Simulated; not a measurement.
# Cs: single-point calculation

- system: Cs (P6₃/mmc, 2 atoms in the cell)
- method: DFT, PBEsol, plane waves, PAW, no spin polarisation

The structure derives from a Materials Project entry. Figures and captions count atoms from 1; the log counts them from 0 in places.

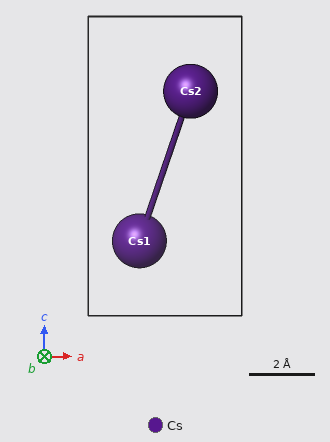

Figure 1. The structure (ball-and-stick view of the cell of the calculation, along the b axis; atoms are numbered from 1 in the order of the input). Near neighbours in the crystal (not all of them lie inside the picture): Cs has 12 Cs at 5.51 to 5.64 Å.

### Summary

- outcome: converged
- space group (tolerance 0.01 Å): P6₃/mmc (194)
- electrons treated: 18
- free energy: −11171.5788 eV
- Fermi energy: 1.906 eV
- gap on the k-point mesh: none (metallic)
- pressure: −0.19 GPa
- largest force (length of the vector): under 0.001 eV/Å
- hardware: 1 thread of an x86-64 CPU, shared host
- wall time: 40 s
- peak memory: 0.56 GiB

### Notes

Settings chosen away from the usual ones: scf.algorithm set to direct_min; scf.initial_density.chi_scale set to 0.3.

### Input file
```yaml
crystal:
  lattice:
    - [5.5097523843, 0.0, 0.0]
    - [-2.7548761921, 4.7715855334, 0.0]
    - [0.0, 0.0, 9.3032899982]
  atoms:
    - { symbol: Cs, position: [0.33333333, 0.66666667, 0.25] }
    - { symbol: Cs, position: [0.66666667, 0.33333333, 0.75] }
basis:
  ecutwfc: 420
kpoints:
  mp_grid: { grid: [9, 9, 6] }
hamiltonian:
  xc: pbesol
scf:
  occupations: { method: gaussian, width: 0.1 }
  algorithm: direct_min
  initial_density: { chi_scale: 0.3 }
output:
  forces: true
  eigenvalues: true
  stress: true
```

Launch command:
```bash
dft run input.yaml --threads 1 --pin off --max-ram 1331MiB --backend cpu --events-out ev --progress --plain --runs-dir out
```

### Output
```
Engine: dft, x86_64-unknown-linux-gnu
Pseudopotentials: kind: paw
Pseudopotential: Cs, paw, valence charge 9, recommended cutoff 420 eV (normal), Cs.paw
Functional definition: PBEsol
  exchange = pbesol_x
  correlation = pbesol_c
Crystal: 2 atoms, lattice volume = 244.586 Å³
Basis set: ecut = 420 eV, 4789 PW (Γ), exchange–correlation on 80×80×128 points (8 copies of the dense FFT grid, shifted against one another)
Bands: 13, of which v1, the nominal top of the filled ones, is band 9 counted from 1 (8 counted from 0)
Symmetry: 24 space group operations
Space group: P63/mmc (ITA 194), of the structure as read, at distance tolerance 6.3e-5 Å
k-points: 48 of 486
Non-local potential: Cs, projectors of the file, l = 0: 3, l = 1: 2, l = 2: 2, l = 3: 2
PAW form: soft (Blöchl's): semilocal exchange-correlation on the pseudo side does not see the compensation charge
PAW frozen core: Cs, regenerated for the run's functional, and the local potential with it (the file was generated under x = pbe(κ = 0.804, μ = 0.2195149727645171), c = pbe(β = 0.06672455060314922))
PAW one-centre angular grid: Cs, 194 points (default); XC on 64 Gauss nodes
Initial density: superposition of atomic densities (chi_scale 0.3, normalization cell)
Initial wavefunctions: pseudopotential atomic-orbital guess
Functional: x = pbesol(κ = 0.804, μ = 0.12345679012345678), c = pbesol(β = 0.046)
iter 1 solved again at ethr=1.56e-4 eV; its pass at ethr=1.00e-1 eV (dr2=2.80e-2 eV) is discarded
SCF iter   1: F=—  HF=-11171.587749 eV  |F-HF|=—  |Δ(HF+E_count)|=         —  Δρ=1.84e-3  dr2=3.32e-2  ethr=1.56e-4  ⟨swp⟩=18.3  Hψ=6100  notcnv=20
preconditioner: auto → Kerker (q_TF=auto, 1.766 Å⁻¹)  [metal: Δε(μ)=0.015 eV  Ē_g=1.675 eV  σ=0.100 eV  W_gap=0.08  n_scr=22 (ndim 8)  ℏωp=3.4 eV  f_vac=0.000  D(μ)=2.59/eV (n_scr^D=10)]
SCF iter   2: F=—  HF=-11171.581545 eV  |F-HF|=—  |Δ(HF+E_count)|=   6.20e-3  Δρ=1.20e-3  dr2=5.68e-3  ethr=1.56e-4  ⟨swp⟩=3.9  Hψ=1841  notcnv=0  defer=1
iter 3 solved again at ethr=1.49e-7 eV; its pass at ethr=3.15e-5 eV (dr2=2.68e-5 eV) is discarded
SCF iter   3: F=—  HF=-11171.578821 eV  |F-HF|=—  |Δ(HF+E_count)|=   2.72e-3  Δρ=1.10e-4  dr2=4.12e-5  ethr=1.49e-7  ⟨swp⟩=5.9  Hψ=3223  notcnv=0  defer=1
eigensolver tolerance schedule calibrated: the retry pair's looser diagonalisation under-reported the residual by θ = 0.35 (0.15/decade); ethr = c·dr2/N_el runs at the constant in force after the calibration composes with the one it found (an armed cap, an earlier calibration), c = 4.4e-2
SCF iter   4: F=-11171.578806 eV  HF=-11171.578806 eV  |F-HF|=8.65e-9  |Δ(HF+E_count)|=   1.53e-5  Δρ=2.72e-6  dr2=1.35e-8  ethr=1.01e-7  ⟨swp⟩=2.1  Hψ=1080  notcnv=0  defer=2
SCF 1 converged in 4 iterations: F = -11171.578806 eV  dr2 = 1.35e-8
  Residual-converged pass: ⟨swp⟩=6.2  Hψ=2098  notcnv=0  max |occ|·‖R‖ = 6.5e-6 eV (tolerance 6.7e-6 eV)  dr2=6.55e-8  dr2_onsite=1.34e-8  max |Δocc| = 5.7e-7
  greatest PAW one-centre occupation: 0.930 electrons in one spin orbital (limit 2), on the Cs atom at site 1 (counted from 0), in its partial waves of l = 0
```

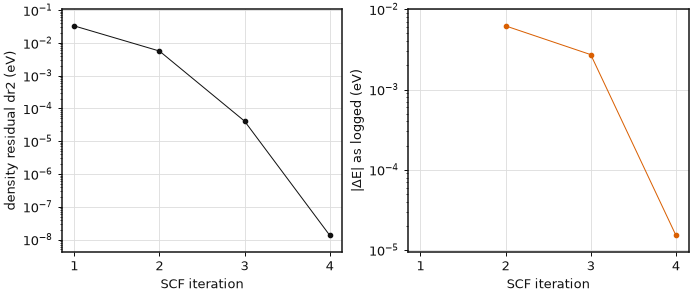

Figure 2. Convergence of the self-consistent field: density residual dr2 and size of the energy change against the SCF iteration. The residual falls at every step.

```
SCF converged after 4 iterations
Stability not checked: this state was not tested for a lower state beside it, because a direct minimisation reached the state, and no test of it is asked (direct_minimisation; see scf.lower_state_search)
Free energy (F): -11171.578806 eV
Harris-Foulkes:  -11171.578806 eV  (|F-HF|=8.65e-9)
Internal energy: -11171.565786 eV  (E = F + TS)
E sigma→0 (E₀):  -11171.572296 eV
Entropy (-TS):   -0.013020 eV (-6.510 meV/atom)
Fermi energy:    1.906306 eV
--- Per-component energies (eV) ---
  E_band       = -190.397403
  E_kinetic    = 281.467671
  E_local      = -813.121629  (includes V_loc(G=0)·N_el)
  E_nonlocal   = 62.506943
  E_hartree    = 285.250454
  E_xc         = -342.260876
  E_vxc        = -248.081552  (∫ρ·V_xc dr)
  E_paw        = -9967.126839  (= ΣΔE_a)
  E_vpaw       = -43.667609  (= ΣTr[D̂ρ^β])
  E_aug_tail   = -0.000003  (compensation charges beyond the density's cutoff)
  E_ewald      = -678.569827
  E_core_change = 0.288320  (= ΣΔE_core)
  E_smearing   = -0.013020  (= −TS)
  E_closure    = -0.000000  (closes the sum)
  Σ components = -11171.578806   (vs F -11171.578806, Δ=0.00e0)
--- Forces (eV/Å), atoms counted from 1 ---
  atom   1  Cs    -0.00000000    -0.00000000     0.00000000
  atom   2  Cs     0.00000000     0.00000000     0.00000000
  max |Σ_I F_I| component: 2.89e-19 eV/Å
--- Stress (GPa, compression-positive) ---
       -0.178478      -0.000000       0.000000
       -0.000000      -0.178478       0.000000
        0.000000       0.000000      -0.227841
  P = ⅓ Tr σ = -0.1949 GPa (-1.949 kbar)
--- Band table (eV; the first three rows and the last of 48) ---
  k-point 0: bands = ["-21.9883", "-21.9846", "-8.8171", "-8.7236", "-8.7236", "-8.7165", "-8.7110", "-8.7110", "0.2773", "1.8173", "2.5294", "4.1755", "4.2997"]
  k-point 1: bands = ["-21.9881", "-21.9848", "-8.8105", "-8.7235", "-8.7228", "-8.7228", "-8.7119", "-8.7119", "0.3425", "1.5934", "2.7297", "4.0657", "4.2861"]
  k-point 2: bands = ["-21.9874", "-21.9855", "-8.7925", "-8.7422", "-8.7205", "-8.7205", "-8.7142", "-8.7142", "0.5324", "1.2032", "3.0758", "3.7881", "4.2802"]
  k-point 47: bands = ["-21.9825", "-21.9825", "-8.7991", "-8.7991", "-8.7826", "-8.7826", "-8.7362", "-8.7362", "2.7130", "2.7130", "2.7871", "2.7871", "2.9488"]
```

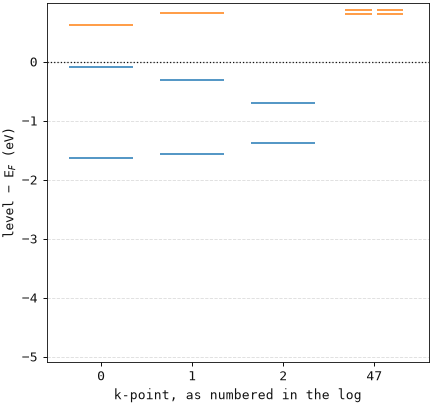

Figure 3. Kohn–Sham levels near the Fermi level (dotted) at the few k-points that the log prints; levels within 0.02 eV of each other stand side by side. The system is metallic on the full mesh.
